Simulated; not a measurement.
# AlS (quartet): one geometry, many settings at distance Al1–S2 = 5.994 Å

Aim: run AlS (quartet) at one geometry under a spread of methods and options, and see what each costs and gives.

Program: an electronic-structure code, Gaussian basis. Level of theory: the settings change from run to run. These are calculated values, not measurements.

23 further runs of the same task are left out: 16 that didn't finish, 7 set aside as unsound or not needed. Runs told in other sessions of the task aren't counted.

### Step 1. The system

The geometry derives from a PBE0/def2-TZVP stationary point (not a proven minimum). One bond is set to the value named and the two fragments are kept rigid.

2 atoms, charge 0, spin multiplicity 4.

Atoms are counted from 1 here; the program's logs count them from 0.

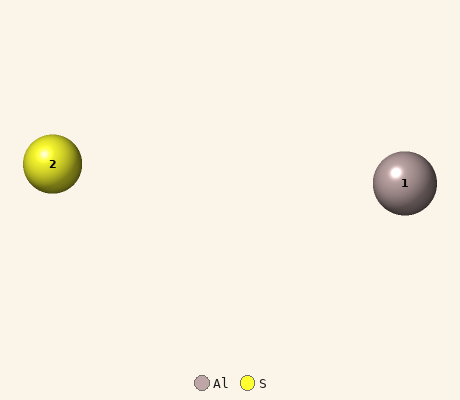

The structure; aluminium light grey, sulfur yellow; atoms are numbered from 1 in the order of the file.

### Step 2. MRCISD+Q(relaxed)(3,6)/6-31G

Input file in.yaml:

```yaml
crystal:
  periodic: [false, false, false]
  atoms:
    - {symbol: Al, position_ang: [0.000000, 0.000000, 0.000000]}
    - {symbol: S, position_ang: [0.000000, 0.000000, 5.994000]}
basis:
  gaussian: {orbitals: 6-31G, fitting: {mean_field: def2-universal-jkfit}}
magnetization: {spin_polarized: false, initial_magnetization: 3}
correlation: {method: fic_mrcisd_q_relaxed, electrons: valence, active_space: {window: {electrons: 3, orbitals: 6}, states: [{multiplicity: 4, weights: [1, 1]}]}}
```

On the command line:

```bash
$ dft run in.yaml --threads 1 --pin off --events-out ev --progress --plain --max-ram 2393MiB
```

Output (excerpt; [...] marks lines left out):

```text
Functional definition: HF
  name "HF"
  cite "Fock, Z. Phys. 61, 126 (1930) doi:10.1007/BF01340294"
  parent pbe
[...]
256 factors; integrals over basis functions are off by at most 2.7e-3 eV
[...]
mean field -17396.93284637 eV, -639.3254900395 hartree, gradient 6.2e-6 eV, S^2 3.750000; 19 other end points of the search recorded, 0 dependent functions left out
reference -17396.93284637 eV, -639.3254900395 hartree; 16, 13 occupied and 10, 13 virtual orbitals, 256 factors
state -17396.96463487 eV, -639.3266582453 hartree
state -17396.96463487 eV, -639.3266582453 hartree
contracted CI cycle   1: correlation -0.00000000 eV, -0.0000000000 hartree, residual 6.32e0 eV
contracted CI cycle   2: correlation -1.26988452 eV, -0.0466673955 hartree, residual 1.49e0 eV
contracted CI cycle   3: correlation -1.34825756 eV, -0.0495475514 hartree, residual 4.22e-1 eV
contracted CI cycle   4: correlation -1.35508946 eV, -0.0497986191 hartree, residual 1.61e-1 eV
contracted CI cycle   5: correlation -1.35605887 eV, -0.0498342445 hartree, residual 3.87e-2 eV
contracted CI cycle   6: correlation -1.35612101 eV, -0.0498365279 hartree, residual 9.75e-3 eV
contracted CI cycle   7: correlation -1.35612545 eV, -0.0498366912 hartree, residual 3.96e-3 eV
contracted CI cycle   8: correlation -1.35612677 eV, -0.0498367394 hartree, residual 4.48e-3 eV
contracted CI cycle   9: correlation -1.35612870 eV, -0.0498368104 hartree, residual 4.45e-3 eV
contracted CI cycle  10: correlation -1.35612951 eV, -0.0498368401 hartree, residual 1.66e-3 eV
contracted CI cycle  11: correlation -1.35612959 eV, -0.0498368431 hartree, residual 5.89e-4 eV
contracted CI cycle   1: correlation 0.00000000 eV, 0.0000000000 hartree, residual 6.32e0 eV
contracted CI cycle   2: correlation -1.26988452 eV, -0.0466673955 hartree, residual 1.49e0 eV
contracted CI cycle   3: correlation -1.34825756 eV, -0.0495475514 hartree, residual 4.22e-1 eV
contracted CI cycle   4: correlation -1.35508946 eV, -0.0497986191 hartree, residual 1.61e-1 eV
contracted CI cycle   5: correlation -1.35605887 eV, -0.0498342445 hartree, residual 3.87e-2 eV
contracted CI cycle   6: correlation -1.35612101 eV, -0.0498365279 hartree, residual 9.75e-3 eV
contracted CI cycle   7: correlation -1.35612545 eV, -0.0498366912 hartree, residual 3.96e-3 eV
contracted CI cycle   8: correlation -1.35612677 eV, -0.0498367394 hartree, residual 4.48e-3 eV
contracted CI cycle   9: correlation -1.35612870 eV, -0.0498368104 hartree, residual 4.45e-3 eV
contracted CI cycle  10: correlation -1.35612951 eV, -0.0498368401 hartree, residual 1.66e-3 eV
contracted CI cycle  11: correlation -1.35612959 eV, -0.0498368431 hartree, residual 5.89e-4 eV
state -17396.96463487 eV, -639.3266582453 hartree; corrected -17398.40380202 eV, -639.3795466627 hartree
state -17396.96463487 eV, -639.3266582453 hartree; corrected -17398.40380202 eV, -639.3795466627 hartree
Total energy: -17398.40380202 eV, -639.3795466627 hartree
```

It took 2.7 s on 1 thread of INTEL XEON PLATINUM 8581C at 2.30GHz, shared host.

From the report: 10 determinants; active occupations (of the averaged states) 1.00, 1.00, 0.50, 0.50, 0.00, 0.00.

### Step 3. HF (UHF)/6-31G

Input file in.yaml:

```yaml
crystal:
  periodic: [false, false, false]
  atoms:
    - {symbol: Al, position_ang: [0.000000, 0.000000, 0.000000]}
    - {symbol: S, position_ang: [0.000000, 0.000000, 5.994000]}
basis:
  gaussian: {orbitals: 6-31G}
magnetization: {spin_polarized: true, initial_magnetization: 3}
hamiltonian: {xc: hf}
accuracy: high
output: {orbitals: {seedname: orbitals}}
```

Same command.

Output (excerpt; [...] marks lines left out):

```text
Functional definition: HF
  name "HF"
  cite "Fock, Z. Phys. 61, 126 (1930) doi:10.1007/BF01340294"
  parent pbe
[...]
476 factors; integrals over basis functions are off by at most 3.1e-9 eV
[...]
mean field -17396.94277654 eV, -639.3258549666 hartree, gradient 5.6e-8 eV, S^2 3.751550; 6 other end points of the search recorded, 0 dependent functions left out
reference -17396.94277654 eV, -639.3258549666 hartree; 16, 13 occupied and 10, 13 virtual orbitals, 476 factors
Total energy: -17396.94277654 eV, -639.3258549666 hartree
```

Wall time 0.63 s (1 thread of INTEL XEON PLATINUM 8581C at 2.30GHz, shared host).

From the report: ⟨S²⟩ of the determinant 3.752 (pure quartet: 3.75).

### Step 4. CISD/cc-pVDZ

Input file in.yaml:

```yaml
crystal:
  periodic: [false, false, false]
  atoms:
    - {symbol: Al, position_ang: [0.000000, 0.000000, 0.000000]}
    - {symbol: S, position_ang: [0.000000, 0.000000, 5.994000]}
basis:
  gaussian: {orbitals: cc-pVDZ}
magnetization: {spin_polarized: false, initial_magnetization: 3}
hamiltonian: {pseudopotentials: {relativity: scalar}}
correlation: {active_space: {ras: {orbitals: [3, 3, 20], electrons: 9, max_holes: 2, max_particles: 2}, fixed_orbitals: true}}
output: {forces: true}
```

Launched as before.

Output (excerpt; [...] marks lines left out):

```text
Functional definition: HF
  name "HF"
  cite "Fock, Z. Phys. 61, 126 (1930) doi:10.1007/BF01340294"
  parent pbe
[...]
374 factors; integrals over basis functions are off by at most 2.5e-4 eV
[...]
mean field -17434.85740280 eV, -640.7191917820 hartree, gradient 2.3e-10 eV, S^2 3.750000; 20 other end points of the search recorded, 0 dependent functions left out
reference -17434.85740280 eV, -640.7191917820 hartree; 16, 13 occupied and 20, 23 virtual orbitals, 374 factors
state -17438.83843150 eV, -640.8654918883 hartree
[...]
Total energy: -17438.83843150 eV, -640.8654918883 hartree
Relativity: scalar
Atom 0 at     0.000000     0.000000     0.000000 Å, force     0.000000     0.000000     0.010184 eV/Å
Atom 1 at     0.000000     0.000000     5.994000 Å, force    -0.000000    -0.000000    -0.010184 eV/Å
Dipole moment:    -0.000000    -0.000000     0.012070 e Å
```

It took 2.6 s on 1 thread of INTEL XEON PLATINUM 8581C at 2.30GHz, shared host.

From the report: 12,548 determinants.

### Step 5. CCSDT on UHF/6-31G*

Input file in.yaml:

```yaml
crystal:
  periodic: [false, false, false]
  atoms:
    - {symbol: Al, position_ang: [0.000000, 0.000000, 0.000000]}
    - {symbol: S, position_ang: [0.000000, 0.000000, 5.994000]}
basis:
  gaussian: {orbitals: "6-31G*"}
magnetization: {spin_polarized: true, initial_magnetization: 3}
correlation: {method: ccsdt, electrons: outside_noble_gas}
```

The command is unchanged.

Output (excerpt; [...] marks lines left out):

```text
Functional definition: HF
  name "HF"
  cite "Fock, Z. Phys. 61, 126 (1930) doi:10.1007/BF01340294"
  parent pbe
[...]
528 factors; integrals over basis functions are off by at most 8.2e-8 eV
[...]
mean field -17397.14227528 eV, -639.3331864101 hartree, gradient 2.2e-6 eV, S^2 3.762595; 30 other end points of the search recorded, 0 dependent functions left out
determinant -17397.14227528 eV, -639.3331864101 hartree, with singles and doubles -17400.92153112 eV, -639.4720715005 hartree
determinant -17397.13943474 eV, -639.3330820221 hartree, with singles and doubles -17400.91848196 eV, -639.4719594458 hartree
determinant -17397.13445133 eV, -639.3328988852 hartree, with singles and doubles -17400.91384678 eV, -639.4717891061 hartree
determinant -17397.13184728 eV, -639.3328031880 hartree, with singles and doubles -17400.91149987 eV, -639.4717028589 hartree
[...]
determinant -17397.13943474 eV, -639.3330820221 hartree, with singles and doubles -17400.91865631 eV, -639.4719658531 hartree
determinant -17397.13445133 eV, -639.3328988852 hartree, with singles and doubles -17400.91401117 eV, -639.4717951473 hartree
determinant -17397.13184728 eV, -639.3328031880 hartree, with singles and doubles -17400.91167643 eV, -639.4717093471 hartree
determinant -17397.12501781 eV, -639.3325522095 hartree, with singles and doubles -17400.90609653 eV, -639.4715042899 hartree
10 core orbitals not correlated: weight in the atoms' cores, before any rotation towards them, 1.000 or more for the frozen orbitals, at most 0.000 for the correlated occupied ones
reference -17397.14227528 eV, -639.3331864101 hartree; 6, 3 occupied and 22, 25 virtual orbitals, 528 factors
second order -2.90473037 eV of doubles, -0.00000000 eV of singles
cycle   1  -3.51722032 eV  change   -6.1e-1 eV  update   7.1e-2
[...]
cycle  24  -3.84457059 eV  change    1.6e-7 eV  update   8.2e-7
Total energy: -17400.98684587 eV, -639.4744717732 hartree
```

It took 7.5 s on 1 thread of INTEL XEON PLATINUM 8581C at 2.30GHz, shared host.

From the report: ⟨S²⟩ of the determinant 3.763 (pure quartet: 3.75); correlation -3.8446 eV; T1 0.009; largest double amplitude 0.10.

### Step 6. MRCISD+Q(relaxed)(7,5)/6-31G

Input file in.yaml:

```yaml
crystal:
  periodic: [false, false, false]
  atoms:
    - {symbol: Al, position_ang: [0.000000, 0.000000, 0.000000]}
    - {symbol: S, position_ang: [0.000000, 0.000000, 5.994000]}
basis:
  gaussian: {orbitals: 6-31G}
magnetization: {spin_polarized: false, initial_magnetization: 3}
hamiltonian: {pseudopotentials: {relativity: scalar}}
correlation: {method: fic_mrcisd_q_relaxed, electrons: valence, active_space: {window: {electrons: 7, orbitals: 5}, states: [{multiplicity: 4, weights: [1, 1, 1, 1]}]}}
```

The command is unchanged.

Output:

```text
Functional definition: HF
  name "HF"
  cite "Fock, Z. Phys. 61, 126 (1930) doi:10.1007/BF01340294"
  parent pbe
  exchange = exact_x
  correlation = 0
470 factors; integrals over basis functions are off by at most 4.8e-8 eV
mean field evaluation 1: about -17433.6888 eV, gradient 4.7e0 eV
mean field evaluation 2: about -17433.6888 eV, gradient 4.7e0 eV
mean field evaluation 4: about -17433.9787 eV, gradient 4.2e-1 eV
mean field evaluation 8: about -17433.9794 eV, gradient 3.1e-4 eV
mean field evaluation 16: about -17433.9804 eV, gradient 9.5e-2 eV
mean field evaluation 32: about -17433.9897 eV, gradient 2.6e-2 eV
mean field evaluation 64: about -17433.9869 eV, gradient 8.5e-3 eV
mean field evaluation 96: about -17433.9819 eV, gradient 1.6e-6 eV
mean field evaluation 128: about -17433.9895 eV, gradient 1.8e-2 eV
mean field evaluation 160: about -17433.9913 eV, gradient 8.0e-1 eV
mean field evaluation 192: about -17434.0005 eV, gradient 1.4e-2 eV
mean field evaluation 224: about -17433.9738 eV, gradient 2.1e-1 eV
mean field evaluation 256: about -17433.9896 eV, gradient 6.4e-6 eV
mean field -17433.98956140 eV, -640.6872991989 hartree, gradient 6.4e-6 eV, S^2 3.750000; 19 other end points of the search recorded, 0 dependent functions left out
[... 1 line left out ...]
state -17433.97752086 eV, -640.6868567172 hartree
state -17433.95577223 eV, -640.6860574699 hartree
state -17433.95317764 eV, -640.6859621204 hartree
state -17428.45180237 eV, -640.4837903080 hartree
contracted CI cycle   1: correlation 0.00000000 eV, 0.0000000000 hartree, residual 6.46e0 eV
contracted CI cycle   2: correlation -1.28504048 eV, -0.0472243665 hartree, residual 1.63e0 eV
contracted CI cycle   3: correlation -1.38294650 eV, -0.0508223466 hartree, residual 4.12e-1 eV
contracted CI cycle   4: correlation -1.39002133 eV, -0.0510823417 hartree, residual 8.58e-2 eV
contracted CI cycle   5: correlation -1.39031416 eV, -0.0510931029 hartree, residual 1.81e-2 eV
contracted CI cycle   6: correlation -1.39032513 eV, -0.0510935060 hartree, residual 5.35e-3 eV
contracted CI cycle   7: correlation -1.39032645 eV, -0.0510935547 hartree, residual 2.08e-3 eV
contracted CI cycle   8: correlation -1.39032725 eV, -0.0510935842 hartree, residual 2.48e-3 eV
contracted CI cycle   9: correlation -1.39032749 eV, -0.0510935929 hartree, residual 7.97e-4 eV
state -17433.97752086 eV, -640.6868567172 hartree; corrected -17435.45385679 eV, -640.7411110619 hartree
contracted CI cycle   1: correlation 0.00000000 eV, 0.0000000000 hartree, residual 6.47e0 eV
contracted CI cycle   2: correlation -1.29921558 eV, -0.0477452919 hartree, residual 1.62e0 eV
contracted CI cycle   3: correlation -1.39519676 eV, -0.0512725353 hartree, residual 4.09e-1 eV
contracted CI cycle   4: correlation -1.40204145 eV, -0.0515240730 hartree, residual 9.01e-2 eV
contracted CI cycle   5: correlation -1.40233067 eV, -0.0515347016 hartree, residual 3.34e-2 eV
contracted CI cycle   6: correlation -1.40236876 eV, -0.0515361012 hartree, residual 9.22e-3 eV
contracted CI cycle   7: correlation -1.40237153 eV, -0.0515362033 hartree, residual 1.57e-3 eV
contracted CI cycle   8: correlation -1.40237161 eV, -0.0515362063 hartree, residual 3.75e-4 eV
state -17433.95577223 eV, -640.6860574699 hartree; corrected -17435.44590869 eV, -640.7408189746 hartree
contracted CI cycle   1: correlation 0.00000000 eV, 0.0000000000 hartree, residual 6.47e0 eV
contracted CI cycle   2: correlation -1.29917213 eV, -0.0477436953 hartree, residual 1.62e0 eV
contracted CI cycle   3: correlation -1.39514536 eV, -0.0512706464 hartree, residual 4.09e-1 eV
contracted CI cycle   4: correlation -1.40195110 eV, -0.0515207526 hartree, residual 9.66e-2 eV
contracted CI cycle   5: correlation -1.40224749 eV, -0.0515316447 hartree, residual 4.62e-2 eV
contracted CI cycle   6: correlation -1.40233244 eV, -0.0515347666 hartree, residual 1.35e-2 eV
contracted CI cycle   7: correlation -1.40233816 eV, -0.0515349767 hartree, residual 6.15e-3 eV
[... 345 lines left out ...]
contracted CI cycle   6: correlation -1.19490568 eV, -0.0439119737 hartree, residual 2.45e-1 eV
contracted CI cycle   7: correlation -1.19934358 eV, -0.0440750638 hartree, residual 1.41e-1 eV
contracted CI cycle   8: correlation -1.20024147 eV, -0.0441080605 hartree, residual 1.08e-1 eV
contracted CI cycle   9: correlation -1.20187516 eV, -0.0441680974 hartree, residual 1.02e-1 eV
contracted CI cycle  10: correlation -1.20328249 eV, -0.0442198158 hartree, residual 1.38e-1 eV
contracted CI cycle  11: correlation -1.17900478 eV, -0.0433276265 hartree, residual 1.23e0 eV
contracted CI cycle  12: correlation -1.20049079 eV, -0.0441172229 hartree, residual 1.55e-1 eV
contracted CI cycle  13: correlation -1.20165645 eV, -0.0441600599 hartree, residual 8.90e-2 eV
contracted CI cycle  14: correlation -1.20209345 eV, -0.0441761196 hartree, residual 7.58e-2 eV
contracted CI cycle  15: correlation -1.20235556 eV, -0.0441857520 hartree, residual 4.15e-2 eV
contracted CI cycle  16: correlation -1.20250870 eV, -0.0441913796 hartree, residual 5.11e-2 eV
contracted CI cycle  17: correlation -1.19907818 eV, -0.0440653103 hartree, residual 7.09e-1 eV
contracted CI cycle  18: correlation -1.20200926 eV, -0.0441730256 hartree, residual 4.79e-2 eV
contracted CI cycle  19: correlation -1.20212832 eV, -0.0441774011 hartree, residual 3.24e-2 eV
contracted CI cycle  20: correlation -1.20219247 eV, -0.0441797583 hartree, residual 2.37e-2 eV
contracted CI cycle  21: correlation -1.20222318 eV, -0.0441808869 hartree, residual 1.94e-2 eV
contracted CI cycle  22: correlation -1.20225743 eV, -0.0441821455 hartree, residual 2.03e-2 eV
contracted CI cycle  23: correlation -1.20230583 eV, -0.0441839243 hartree, residual 3.39e-2 eV
contracted CI cycle  24: correlation -1.20198145 eV, -0.0441720035 hartree, residual 1.28e-1 eV
contracted CI cycle  25: correlation -1.20220524 eV, -0.0441802277 hartree, residual 1.75e-2 eV
contracted CI cycle  26: correlation -1.20221510 eV, -0.0441805901 hartree, residual 7.35e-3 eV
contracted CI cycle  27: correlation -1.20221910 eV, -0.0441807372 hartree, residual 7.03e-3 eV
contracted CI cycle  28: correlation -1.20222172 eV, -0.0441808334 hartree, residual 7.07e-3 eV
contracted CI cycle  29: correlation -1.20223176 eV, -0.0441812023 hartree, residual 2.09e-2 eV
contracted CI cycle  30: correlation -1.20216895 eV, -0.0441788940 hartree, residual 5.31e-2 eV
contracted CI cycle  31: correlation -1.20221411 eV, -0.0441805535 hartree, residual 1.57e-2 eV
contracted CI cycle  32: correlation -1.20221643 eV, -0.0441806388 hartree, residual 5.97e-3 eV
contracted CI cycle  33: correlation -1.20221631 eV, -0.0441806345 hartree, residual 1.06e-2 eV
contracted CI cycle  34: correlation -1.20221781 eV, -0.0441806895 hartree, residual 5.33e-3 eV
contracted CI cycle  35: correlation -1.20221845 eV, -0.0441807132 hartree, residual 3.71e-3 eV
contracted CI cycle  36: correlation -1.20221979 eV, -0.0441807625 hartree, residual 1.18e-2 eV
contracted CI cycle  37: correlation -1.20221526 eV, -0.0441805958 hartree, residual 6.41e-3 eV
contracted CI cycle  38: correlation -1.20221668 eV, -0.0441806480 hartree, residual 3.03e-3 eV
contracted CI cycle  39: correlation -1.20221700 eV, -0.0441806598 hartree, residual 1.45e-3 eV
contracted CI cycle  40: correlation -1.20221718 eV, -0.0441806665 hartree, residual 1.71e-3 eV
contracted CI cycle  41: correlation -1.20221737 eV, -0.0441806736 hartree, residual 1.47e-3 eV
contracted CI cycle  42: correlation -1.20221769 eV, -0.0441806854 hartree, residual 2.82e-3 eV
contracted CI cycle  43: correlation -1.20221137 eV, -0.0441804529 hartree, residual 3.36e-2 eV
contracted CI cycle  44: correlation -1.20221693 eV, -0.0441806571 hartree, residual 2.08e-3 eV
contracted CI cycle  45: correlation -1.20221709 eV, -0.0441806630 hartree, residual 9.68e-4 eV
contracted CI cycle  46: correlation -1.20221713 eV, -0.0441806648 hartree, residual 6.51e-4 eV
state -17428.45343738 eV, -640.4838503936 hartree; corrected -17429.87970521 eV, -640.5362647698 hartree
state -17433.97476638 eV, -640.6867554920 hartree; corrected -17435.45038212 eV, -640.7409833703 hartree
state -17433.96068083 eV, -640.6862378577 hartree; corrected -17435.45099088 eV, -640.7410057418 hartree
state -17433.94603200 eV, -640.6856995228 hartree; corrected -17435.43660937 eV, -640.7404772308 hartree
state -17428.45343738 eV, -640.4838503936 hartree; corrected -17429.87970521 eV, -640.5362647698 hartree
the orbitals are reached from a further start. From the first start the search ends at -17432.58455522 eV, -640.6356661740 hartree
WARN: the results are in doubt because another end's mean lies 0.001 eV lower, and its corrected mean 0.000 eV higher
Total energy: -17434.05442190 eV, -640.6896827782 hartree
Relativity: scalar
In doubt: another end's mean lies 0.001 eV lower, and its corrected mean 0.000 eV higher
```

Run time: 4.7 s. Hardware: 1 thread of INTEL XEON PLATINUM 8581C at 2.30GHz, shared host.

From the report: 3 determinants; active occupations (of the averaged states) 1.75, 1.50, 1.27, 1.25, 1.23. The program marks this result as in doubt; its last lines say why.

### Step 7. MRCISD+Q(relaxed)(7,7)/STO-3G

Input file in.yaml:

```yaml
crystal:
  periodic: [false, false, false]
  atoms:
    - {symbol: Al, position_ang: [0.000000, 0.000000, 0.000000]}
    - {symbol: S, position_ang: [0.000000, 0.000000, 5.994000]}
basis:
  gaussian: {orbitals: STO-3G}
magnetization: {spin_polarized: false, initial_magnetization: 3}
correlation: {method: fic_mrcisd_q_relaxed, electrons: outside_noble_gas, active_space: {window: {electrons: 7, orbitals: 7}, states: [{multiplicity: 4, weights: [1, 1, 0.5, 0.5]}], root: 0}}
scf: {lower_state_search: off}
```

Launched as before.

Output (excerpt; [...] marks lines left out):

```text
Functional definition: HF
  name "HF"
  cite "Fock, Z. Phys. 61, 126 (1930) doi:10.1007/BF01340294"
  parent pbe
[...]
253 factors; integrals over basis functions are off by at most 2.8e-8 eV
[...]
mean field -17197.28436705 eV, -631.9885437513 hartree, gradient 9.6e-6 eV, S^2 3.750000; 0 other end points of the search recorded, 0 dependent functions left out
reference -17197.28436705 eV, -631.9885437513 hartree; 16, 13 occupied and 2, 5 virtual orbitals, 253 factors
state -17197.98296057 eV, -632.0142165895 hartree
state -17197.98296057 eV, -632.0142165895 hartree
state -17197.98055394 eV, -632.0141281472 hartree
state -17197.98055394 eV, -632.0141281472 hartree
contracted CI cycle   1: correlation 0.00000000 eV, 0.0000000000 hartree, residual 4.93e-2 eV
contracted CI cycle   2: correlation -0.00010267 eV, -0.0000037731 hartree, residual 1.62e-3 eV
[...]
contracted CI cycle   2: correlation -0.00007691 eV, -0.0000028264 hartree, residual 1.76e-3 eV
contracted CI cycle   3: correlation -0.00007708 eV, -0.0000028326 hartree, residual 4.59e-4 eV
contracted CI cycle   4: correlation -0.00007709 eV, -0.0000028329 hartree, residual 1.95e-4 eV
contracted CI cycle   1: correlation 0.00000000 eV, 0.0000000000 hartree, residual 4.19e-2 eV
contracted CI cycle   2: correlation -0.00007691 eV, -0.0000028264 hartree, residual 1.76e-3 eV
contracted CI cycle   3: correlation -0.00007708 eV, -0.0000028326 hartree, residual 4.59e-4 eV
contracted CI cycle   4: correlation -0.00007709 eV, -0.0000028329 hartree, residual 1.95e-4 eV
state -17197.98055394 eV, -632.0141281472 hartree; corrected -17197.98063102 eV, -632.0141309802 hartree
state -17197.98055394 eV, -632.0141281472 hartree; corrected -17197.98063102 eV, -632.0141309802 hartree
Total energy: -17197.98306339 eV, -632.0142203682 hartree
Checks for a lower state left out: stability, starts, cluster_reference, orbital_swaps, neighbouring_geometries, increment
```

It took 1.7 s on 1 thread of INTEL XEON PLATINUM 8581C at 2.30GHz, shared host.

From the report: 108 determinants; active occupations (of the averaged states) 1.93, 1.49, 1.26, 1.26, 0.53, 0.27, 0.27.

[end of part 1 of 2]

Hardware used for the timed runs behind this: one thread of Intel Xeon Platinum 8581C. The machines were shared with other jobs. The program was a development build.
